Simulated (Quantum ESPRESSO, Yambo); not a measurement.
# TlCl (Pm-3m): Bethe-Salpeter spectra with Yambo, part 2 of 3

Wanted: excitons and ε₂ of TlCl (Pm-3m).

Quantum ESPRESSO 7.5 and Yambo 5.3.0; PBE and many-body steps on it, plane waves. Known limits of the many-body steps: not at the basis limit; no spin-orbit coupling; coarse k mesh; bindings not settled in the k mesh.

So far. Step 4 (Screening and self-energy, 4×4×4 mesh, 141 bands …): The gap on the mesh goes from 2.08 eV to 3.33 eV, a correction of +1.25 eV. Step 5 (Excitons): The lowest state lies at 2.926 eV, 0.406 eV under the direct gap.

The database entry behind the starting cell differs from later determinations by our own check (0.1 to 0.3 % short, probably kX units), so it need not match the best structure at ambient conditions.

## (6) Levels from G0W0

This step: Bethe-Salpeter equation on PBE with G0W0 levels, plane waves, norm-conserving pseudopotentials.

bse4.in

```
optics
bss
bse
em1s
dipoles
rim_cut
RandQpts= 1000000
RandGvec= 1 RL
Chimod= "HARTREE"
BSKmod= "SEX"
BSEmod= "resonant"
BSSmod= "d"
BSENGexx= 30 Ry
BSENGBlk= 6 Ry
% BSEQptR
 1 | 1 |
%
% BSEBands
 11 | 20 |
%
% BEnRange
 0 | 7 | eV
%
% BDmRange
 0.1 | 0.1 | eV
%
BEnSteps= 141
% BLongDir
 1 | 0 | 0 |
%
% BndsRnXs
 1 | 73 |
%
NGsBlkXs= 6 Ry
% LongDrXs
 1 | 1 | 1 |
%
KfnQPdb= "E < ./gw1/ndb.QP"
WRbsWF
```

Started as:

```sh
$ OMP_NUM_THREADS=1 mpirun -n 4 yambo -F bse4.in -J bse4,bse3_W -C bse4 > bse4.log
```

Output:

```text
 Yambo, version 5.3.0

 [02] CORE Variables Setup
 =========================

  [... cell, symmetries and grids as in the set-up ...]

  [02.05] Energies & Occupations
  ==============================

  [X] === General ===
  [X] Electronic Temperature                        :  0.000000  0.000000 [eV K]
  [X] Bosonic    Temperature                        :  0.000000  0.000000 [eV K]
  [X] Finite Temperature mode                       : no
  [X] El. density                                   :  0.49682E+24 [cm-3]
  [X] Fermi Level                                   :  6.632925 [eV]

  [X] === Gaps and Widths ===
  [X] Conduction Band Min                           :  2.083927 [eV]
  [X] Valence Band Max                              :  0.000000 [eV]
  [X] Filled Bands                                  :  14
  [X] Empty Bands                                   :   15  141
  [X] Direct Gap                                    :  2.083927 [eV]
  [X] Direct Gap localized at k                     :  3
  [X] Indirect Gap                                  :  2.083927 [eV]
  [X] Indirect Gap between kpts                     :  3  3
  [X] Last valence band width                       :  2.015372 [eV]
  [X] 1st conduction band width                     :  5.716830 [eV]

 [03] Transferred momenta grid and indexing
 ==========================================

 IBZ Q-points                                      :  10
 BZ  Q-points                                      :   64

 K/Q-points units:
 rlu = crystal or reduced units; cc = cartesian coordinates; iku = interal k-units

 Q [ 1]         [rlu]:  0.000000  0.000000  0.000000
 Q [ 2]         [rlu]:  0.000000  0.000000  0.250000
 Q [ 3]         [rlu]:  0.000000  0.000000 -0.500000
[...]
[K+QP] Fermi Level                                : -0.976040 [eV]

  [K+QP] === Gaps and Widths ===
  [K+QP] Conduction Band Min                        :  3.332145 [eV]
  [K+QP] Valence Band Max                           :  0.000000 [eV]
  [K+QP] Filled Bands                               :  14
  [K+QP] Empty Bands                                :   15  141
  [K+QP] Direct Gap                                 :  3.332145 [eV]
  [K+QP] Direct Gap localized at k                  :  3
  [K+QP] Indirect Gap                               :  3.332145 [eV]
  [K+QP] Indirect Gap between kpts                  :  3  3
  [K+QP] Last valence band width                    :  2.288009 [eV]
  [K+QP] 1st conduction band width                  :  5.771679 [eV]

  [coarse-grid] Minimum Bare Gap        [ev]:  2.083927
  [coarse-grid] Minimum Gap Correction  [ev]:  1.248218

  Eqp @ K [ 1]
  -125.5713  -70.6776  -70.6776  -70.6776  -14.1091  -10.2701  -10.2701  -10.0259
  -10.02585 -10.02585  -4.88694  -1.74659  -1.74689  -1.74669   9.10382   9.10382
    9.58552   9.58538   9.58531  14.12600  15.51624  15.51624  15.51624  18.17958
[...]
Eqp @ K [ 2]
[...]
Eqp @ K [ 3]
[...]
Eqp @ K [ 8]
[...]
Eqp @ K [ 9]
[...]
3.84928  14.13425  14.13429  14.13433  17.75790  17.75790  18.31050  18.59351
   18.59351  18.59351  23.12679  23.12679  23.12679  24.44226  24.44226  24.44226

 [06] Dipoles
 ============

  [06.01] Setup: observables and procedures
  =========================================

  [WARNING] [r,Vnl^pseudo] included in position and velocity dipoles.

  [WARNING] In case H contains other non local terms, these are neglected

 [07] Static Dielectric Matrix
 =============================

    [08.01.05.02] Main kernel loop
    ==============================

    [08.01.05.03] Wave-Function Phases
    ==================================

    [BSE] WF phases found       :  41.89583 [o/o]

   [08.01.06] BSE solver(s) @q1
   ============================

   [08.01.07] Diago Solver @q1
   ===========================

 [11] Game Over & Game summary
```

This step gave:

* transitions in the window: 1536
* direct gap of the transition levels: 3.332 eV
* lowest state: 2.927 eV
* first strong exciton (over a fiftieth of the strongest listed): 2.927 eV
* binding of the lowest state below the direct gap: 0.4054 eV
* Coulomb term of one mesh cell: 0.4819 eV

The binding is 0.84 times the screened Coulomb term of one mesh cell (0.48 eV), so it is not shown settled.

The lowest state lies at 2.927 eV, 0.405 eV under the direct gap.

The ε₂ has structure finer than the step of the table below, so its rows give means over 0.25 eV, whole bins alone (the curve runs from 0 to 7 eV). Peaks (eV: height): BSE 2.950: 9.17, 4.150: 10.6, 5.400: 27.9, 6.350: 17.6; no electron-hole interaction 3.350: 7.17, 4.600: 6.46, 6.100: 21.5, 6.900: 21.3.

Field along x; broadening 0.1 eV; transition window only. Limits: finite bands, cutoff and mesh; no spin-orbit coupling; coarse k mesh; exciton not shown settled in the k mesh. ε₂ against photon energy; means over each step:

```csv
photon energy (eV),BSE,no electron-hole interaction
0.25,0.0476,0.0325
0.50,0.0539,0.0360
0.75,0.0619,0.0402
1.00,0.0722,0.0454
1.25,0.0862,0.0519
1.50,0.106,0.0605
1.75,0.137,0.0723
2.00,0.190,0.0895
2.25,0.304,0.117
2.50,0.656,0.169
2.75,3.18,0.293
3.00,6.03,0.789
3.25,1.22,4.44
3.50,0.690,2.64
3.75,0.966,0.619
4.00,3.96,0.456
4.25,6.70,0.741
4.50,1.62,3.48
4.75,1.35,3.01
5.00,2.65,0.810
5.25,13.3,0.718
5.50,21.2,1.13
5.75,10.8,3.48
6.00,5.17,14.4
6.25,11.1,9.72
6.50,8.85,5.44
6.75,3.19,11.6
```

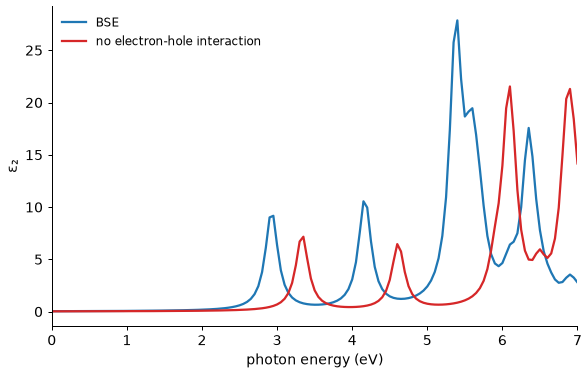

ε₂, plotted against photon energy.

## (7) Triplet (no exchange term)

This step: Bethe-Salpeter equation on PBE with a scissors shift, plane waves, norm-conserving pseudopotentials.

bse5.in, as its differences from bse4.in of step 6:

```diff
@@ -12,3 +12,3 @@
 BSSmod= "d"
-BSENGexx= 30 Ry
+BSENGexx= 1 RL
 BSENGBlk= 6 Ry
@@ -37,3 +37,5 @@
 %
-KfnQPdb= "E < ./gw1/ndb.QP"
+% KfnQP_E
+ 1.248 | 1.0 | 1.0 |
+%
 WRbsWF
```

Started as:

```sh
$ OMP_NUM_THREADS=1 mpirun -n 4 yambo -F bse5.in -J bse5,bse3_W -C bse5 > bse5.log
```

Output:

```text
 Yambo, version 5.3.0

 [02] CORE Variables Setup
 =========================

  [... cell, symmetries and grids as in the set-up ...]

  [02.05] Energies & Occupations
  ==============================

  [X] === General ===
  [X] Electronic Temperature                        :  0.000000  0.000000 [eV K]
  [X] Bosonic    Temperature                        :  0.000000  0.000000 [eV K]
  [X] Finite Temperature mode                       : no
  [X] El. density                                   :  0.49682E+24 [cm-3]
  [X] Fermi Level                                   :  6.632925 [eV]

  [X] === Gaps and Widths ===
  [X] Conduction Band Min                           :  2.083927 [eV]
  [X] Valence Band Max                              :  0.000000 [eV]
  [X] Filled Bands                                  :  14
  [X] Empty Bands                                   :   15  141
  [X] Direct Gap                                    :  2.083927 [eV]
  [X] Direct Gap localized at k                     :  3
  [X] Indirect Gap                                  :  2.083927 [eV]
  [X] Indirect Gap between kpts                     :  3  3
  [X] Last valence band width                       :  2.015372 [eV]
  [X] 1st conduction band width                     :  5.716830 [eV]

 [03] Transferred momenta grid and indexing
 ==========================================

 IBZ Q-points                                      :  10
 BZ  Q-points                                      :   64

 K/Q-points units:
 rlu = crystal or reduced units; cc = cartesian coordinates; iku = interal k-units

 Q [ 1]         [rlu]:  0.000000  0.000000  0.000000
 Q [ 2]         [rlu]:  0.000000  0.000000  0.250000
 Q [ 3]         [rlu]:  0.000000  0.000000 -0.500000
[...]
[K+QP] Fermi Level                                :  0.000000 [eV]

  [K+QP] === Gaps and Widths ===
  [K+QP] Conduction Band Min                        :  3.331927 [eV]
  [K+QP] Valence Band Max                           :  0.000000 [eV]
  [K+QP] Filled Bands                               :  14
  [K+QP] Empty Bands                                :   15  141
  [K+QP] Direct Gap                                 :  3.331927 [eV]
  [K+QP] Direct Gap localized at k                  :  3
  [K+QP] Indirect Gap                               :  3.331927 [eV]
  [K+QP] Indirect Gap between kpts                  :  3  3
  [K+QP] Last valence band width                    :  2.015372 [eV]
  [K+QP] 1st conduction band width                  :  5.716830 [eV]

  [coarse-grid] Minimum Bare Gap        [ev]:  2.083927
  [coarse-grid] Minimum Gap Correction  [ev]:  1.248000

  Eqp @ K [ 1]
  -125.2421  -70.3484  -70.3484  -70.3484  -13.7799   -9.9409   -9.9409   -9.6967
  -9.696657 -9.696657 -4.557749 -1.525193 -1.525193 -1.525193  9.048757  9.048757
    9.07018   9.07018   9.07018  13.77127  15.16151  15.16151  15.16151  17.82485
[...]
Eqp @ K [ 2]
[...]
Eqp @ K [ 3]
[...]
Eqp @ K [ 8]
[...]
Eqp @ K [ 9]
[...]
3.78998  14.08735  14.08735  14.08735  17.71092  17.71092  18.26352  18.54653
   18.54653  18.54653  23.07981  23.07981  23.07981  24.39529  24.39529  24.39529

 [06] Dipoles
 ============

  [06.01] Setup: observables and procedures
  =========================================

  [WARNING] [r,Vnl^pseudo] included in position and velocity dipoles.

  [WARNING] In case H contains other non local terms, these are neglected

 [07] Static Dielectric Matrix
 =============================

    [08.01.05.02] Main kernel loop
    ==============================

    [08.01.05.03] Wave-Function Phases
    ==================================

    [BSE] WF phases found       :  41.89583 [o/o]

   [08.01.06] BSE solver(s) @q1
   ============================

   [08.01.07] Diago Solver @q1
   ===========================

 [11] Game Over & Game summary
```

The lowest triplet lies at 2.894 eV; without spin-orbit coupling triplets are dark, so no spectrum is read.

## (8) Beyond Tamm-Dancoff

bse6.in, as its differences from bse5.in of step 7:

```diff
@@ -10,5 +10,5 @@
 BSKmod= "SEX"
-BSEmod= "resonant"
+BSEmod= "coupling"
 BSSmod= "d"
-BSENGexx= 1 RL
+BSENGexx= 30 Ry
 BSENGBlk= 6 Ry
```

Started as:

```sh
$ OMP_NUM_THREADS=1 mpirun -n 4 yambo -F bse6.in -J bse6,bse3_W -C bse6 > bse6.log
```

Output:

```text
 Yambo, version 5.3.0

 [02] CORE Variables Setup
 =========================

  [... cell, symmetries and grids as in the set-up ...]

  [02.05] Energies & Occupations
  ==============================

  [X] === General ===
  [X] Electronic Temperature                        :  0.000000  0.000000 [eV K]
  [X] Bosonic    Temperature                        :  0.000000  0.000000 [eV K]
  [X] Finite Temperature mode                       : no
  [X] El. density                                   :  0.49682E+24 [cm-3]
[...]
=========================================

  [WARNING] [r,Vnl^pseudo] included in position and velocity dipoles.

  [WARNING] In case H contains other non local terms, these are neglected

 [07] Static Dielectric Matrix
 =============================

    [08.01.05.02] Main kernel loop
    ==============================

    [08.01.05.03] Wave-Function Phases
    ==================================

    [BSE] WF phases found       :  41.89583 [o/o]

   [08.01.06] BSE solver(s) @q1
   ============================

   [08.01.07] Diago Solver @q1
   ===========================

   [WARNING] Parallel non-herm diag not yet implemented. Switching to LK

 [11] Game Over & Game summary
```

Numbers from this step:

```yaml
transitions_in_the_window: 1536
direct_gap_of_the_transition_levels: 3.332 eV
lowest_state: 2.922 eV
first_strong_exciton_over_a_fiftieth_of_the_strongest_listed: 2.922 eV
binding_of_the_lowest_state_below_the_direct_gap: 0.4099 eV
coulomb_term_of_one_mesh_cell: 0.4819 eV
```

The binding is 0.85 times the screened Coulomb term of one mesh cell (0.48 eV), so it is not shown settled.

The lowest state lies at 2.922 eV, 0.410 eV under the direct gap.

## (9) Finite momentum (q 2)

bse7.in

```
optics
bss
bse
em1s
dipoles
rim_cut
RandQpts= 1000000
RandGvec= 1 RL
Chimod= "HARTREE"
BSKmod= "SEX"
BSEmod= "resonant"
BSSmod= "d"
BSENGexx= 30 Ry
BSENGBlk= 6 Ry
% BSEQptR
 2 | 2 |
%
% BSEBands
 12 | 20 |
%
% BEnRange
 0 | 6 | eV
%
% BDmRange
 0.1 | 0.1 | eV
%
BEnSteps= 121
% BLongDir
 1 | 0 | 0 |
%
% BndsRnXs
 1 | 73 |
%
NGsBlkXs= 6 Ry
% LongDrXs
 1 | 1 | 1 |
%
% KfnQP_E
 1.248 | 1.0 | 1.0 |
%
WRbsWF
```

Started as:

```sh
$ OMP_NUM_THREADS=1 mpirun -n 4 yambo -F bse7.in -J bse7,bse3_W -C bse7 > bse7.log
```

Output:

```text
 Yambo, version 5.3.0

 [02] CORE Variables Setup
 =========================

  [... cell, symmetries and grids as in the set-up ...]

  [02.05] Energies & Occupations
  ==============================

  [X] === General ===
  [X] Electronic Temperature                        :  0.000000  0.000000 [eV K]
  [X] Bosonic    Temperature                        :  0.000000  0.000000 [eV K]
  [X] Finite Temperature mode                       : no
  [X] El. density                                   :  0.49682E+24 [cm-3]
[...]
[06] Dipoles
 ============

  [06.01] Setup: observables and procedures
  =========================================

  [WARNING] [r,Vnl^pseudo] included in position and velocity dipoles.

  [WARNING] In case H contains other non local terms, these are neglected

 [07] Static Dielectric Matrix
 =============================

    [08.01.05.02] Main kernel loop
    ==============================

    [08.01.05.03] Wave-Function Phases
    ==================================

    [BSE] WF phases found       :  39.74537 [o/o]

   [08.01.06] BSE solver(s) @q2
   ============================

   [08.01.07] Diago Solver @q2
   ===========================

 [11] Game Over & Game summary
```

Numbers from this step:

* transitions in the window: 1152
* lowest state: 3.923 eV
* first strong exciton (over a fiftieth of the strongest listed): 3.934 eV

The lowest state lies at 3.923 eV.

## (10) Finite momentum (q 3)

bse8.in, as its differences from bse7.in of step 9:

```diff
@@ -15,3 +15,3 @@
 % BSEQptR
- 2 | 2 |
+ 3 | 3 |
 %
```

Started as:

```sh
$ OMP_NUM_THREADS=1 mpirun -n 4 yambo -F bse8.in -J bse8,bse3_W -C bse8 > bse8.log
```

Output:

```text
 Yambo, version 5.3.0

 [02] CORE Variables Setup
 =========================

  [... cell, symmetries and grids as in the set-up ...]

  [02.05] Energies & Occupations
  ==============================

  [X] === General ===
  [X] Electronic Temperature                        :  0.000000  0.000000 [eV K]
  [X] Bosonic    Temperature                        :  0.000000  0.000000 [eV K]
  [X] Finite Temperature mode                       : no
  [X] El. density                                   :  0.49682E+24 [cm-3]
[...]
[06] Dipoles
 ============

  [06.01] Setup: observables and procedures
  =========================================

  [WARNING] [r,Vnl^pseudo] included in position and velocity dipoles.

  [WARNING] In case H contains other non local terms, these are neglected

 [07] Static Dielectric Matrix
 =============================

    [08.01.05.02] Main kernel loop
    ==============================

    [08.01.05.03] Wave-Function Phases
    ==================================

    [BSE] WF phases found       :  39.74537 [o/o]

   [08.01.06] BSE solver(s) @q3
   ============================

   [08.01.07] Diago Solver @q3
   ===========================

 [11] Game Over & Game summary
```

Numbers from this step:

```
transitions in the window                                      : 1152
lowest state                                                   : 3.954 eV
first strong exciton (over a fiftieth of the strongest listed) : 4.440 eV
```

The lowest state lies at 3.954 eV.

The ε₂ has structure finer than the step of the table below, so its rows give means over 0.25 eV, whole bins alone (the curve runs from 0 to 6 eV). Peaks (eV: height): BSE 5.050: 5.44, 5.350: 5.00; no electron-hole interaction 5.450: 1.95, 5.950: 3.09.

Longitudinal response along q; broadening 0.1 eV; transition window only; momentum transfer q number 3. Limits: finite bands, cutoff and mesh; no spin-orbit coupling; coarse k mesh; exciton not shown settled in the k mesh. The ε₂ by photon energy; means over each step:

```csv
photon energy (eV),BSE,no electron-hole interaction
0.25,0.0120,0.00931
0.50,0.0131,0.0100
0.75,0.0143,0.0108
1.00,0.0157,0.0117
1.25,0.0173,0.0127
1.50,0.0192,0.0139
1.75,0.0215,0.0152
2.00,0.0243,0.0167
2.25,0.0277,0.0186
2.50,0.0319,0.0207
2.75,0.0373,0.0234
3.00,0.0443,0.0266
3.25,0.0539,0.0306
3.50,0.0674,0.0357
3.75,0.0881,0.0424
4.00,0.124,0.0516
4.25,0.213,0.0650
4.50,0.392,0.0863
4.75,0.776,0.129
5.00,3.68,0.211
5.25,4.28,0.586
5.50,4.00,1.62
5.75,2.66,2.32
```

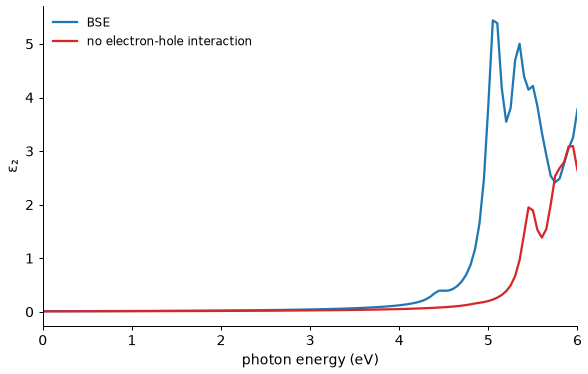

ε₂ against photon energy.

## (11) RPA with local fields (no direct term)

bse9.in

```
optics
bss
bse
em1s
dipoles
rim_cut
RandQpts= 1000000
RandGvec= 1 RL
Chimod= "HARTREE"
BSKmod= "HARTREE"
BSEmod= "resonant"
BSSmod= "h"
BSENGexx= 30 Ry
BSENGBlk= 6 Ry
% BSEQptR
 1 | 1 |
%
% BSEBands
 11 | 20 |
%
% BEnRange
 0 | 8 | eV
%
% BDmRange
 0.1 | 0.1 | eV
%
BEnSteps= 161
% BLongDir
 1 | 0 | 0 |
%
% BndsRnXs
 1 | 73 |
%
NGsBlkXs= 6 Ry
% LongDrXs
 1 | 1 | 1 |
%
% KfnQP_E
 1.248 | 1.0 | 1.0 |
%
BSHayTrs= -0.02
```

Started as:

```sh
$ OMP_NUM_THREADS=1 mpirun -n 4 yambo -F bse9.in -J bse9,bse3_W -C bse9 > bse9.log
```

Output:

```text
 Yambo, version 5.3.0

 [02] CORE Variables Setup
 =========================

  [... cell, symmetries and grids as in the set-up ...]

  [02.05] Energies & Occupations
  ==============================

  [X] === General ===
  [X] Electronic Temperature                        :  0.000000  0.000000 [eV K]
  [X] Bosonic    Temperature                        :  0.000000  0.000000 [eV K]
  [X] Finite Temperature mode                       : no
  [X] El. density                                   :  0.49682E+24 [cm-3]
[...]
=========================

  [08.03] Haydock Solver in the optics basis @q1 using the hermitian scheme
  =========================================================================

  Accuracy (requested)      : -0.020000 [o/o]

  [WARNING] [EPS_extend] Possible inaccuracy in the EPS prolungation

  [WARNING] [EPS_extend] Possible inaccuracy in the EPS prolungation

  [WARNING] [EPS_extend] Possible inaccuracy in the EPS prolungation

  [WARNING] [EPS_extend] Possible inaccuracy in the EPS prolungation

  [WARNING] [EPS_extend] Possible inaccuracy in the EPS prolungation

  [WARNING] [EPS_extend] Possible inaccuracy in the EPS prolungation
  Iterations                :   67

 [11] Game Over & Game summary
```

Numbers from this step:

- transitions in the window: 1536
- direct gap of the transition levels: 3.332 eV

The ε₂ has structure finer than the step of the table below, so its rows give means over 0.5 eV, whole bins alone (the curve runs from 0 to 8 eV). Peaks (eV: height): BSE 3.35: 7.01, 4.45: 6.40, 5.85: 17.4, 6.60: 18.7, 7.90: 9.31; no electron-hole interaction 3.35: 7.19, 4.45: 6.25, 5.85: 21.3, 6.55: 22.2, 7.80: 9.93.

Field along x; broadening 0.1 eV; transition window only. Limits: finite bands, cutoff and mesh; no spin-orbit coupling; coarse k mesh. Table of ε₂ by photon energy; means over each step:

```csv
photon energy (eV),BSE,no electron-hole interaction
0.5,0.0353,0.0388
1.0,0.0446,0.0491
1.5,0.0596,0.0656
2.0,0.0886,0.0975
2.5,0.169,0.187
3.0,0.995,1.16
3.5,3.03,3.10
4.0,0.750,0.805
4.5,3.19,3.23
5.0,0.698,0.817
5.5,2.74,4.22
6.0,9.68,11.5
6.5,11.0,13.3
7.0,7.16,6.50
7.5,3.52,5.00
```

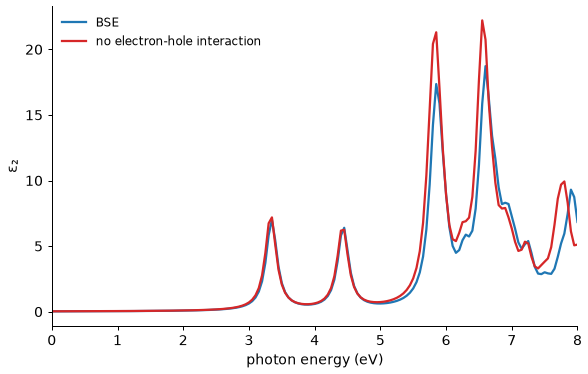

ε₂, plotted against photon energy.

(Part 2 of 3 ends here.)

[Paths, hosts, dates, memory and timing lines, banners, echoed tables and standing remarks are left out of the program output.]

[Logs are printed without paths, hosts, clocks, repeated set-up lines and the standing remarks that a program may print on its own settings, such as how far it seeks lower states.]

[Runs of the session that timed out or met a known fault of the program may be left out.]

[Hosts, paths, dates, database ids (printed as entryN), source tags and the programs' standing remarks are cut or masked in the printed files.]
